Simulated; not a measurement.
# Relaxation around a Ga vacancy in Ga₂O₃

A Ga vacancy in Ga₂O₃, a crystal with space group R3̄c: charge state +1, in a supercell of 79 atoms whose total spin moment was set to 2 μB. The atoms were relaxed with PBEsol.

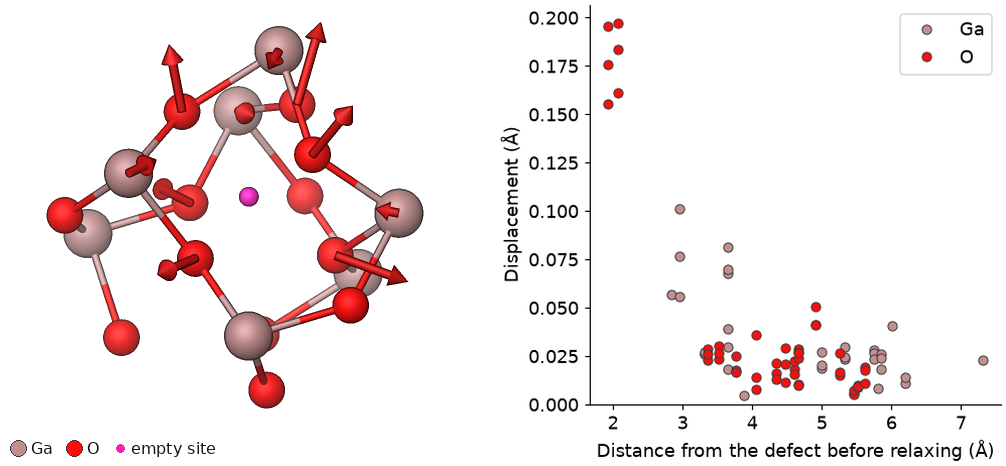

Left: the surroundings of the defect before relaxing, with arrows 8 times as long as the displacements. Right: how far each atom moves.

The nearest neighbours of the empty site are six O. Their distance from it grows from 2.00 to 2.17 Å on average. The largest displacement is 0.20 Å; beyond 5.0 Å, half the shortest distance between a defect and its periodic image, no atom moves by more than 0.05 Å.

Cost of the run (relaxation of atoms, PBEsol, spin-polarised, Ga31O48, 79 atoms, charge +1, k-mesh 1×1×1, cutoff 420 eV): 4.7 min of wall time on 8 threads of Arm Neoverse V1, shared host.
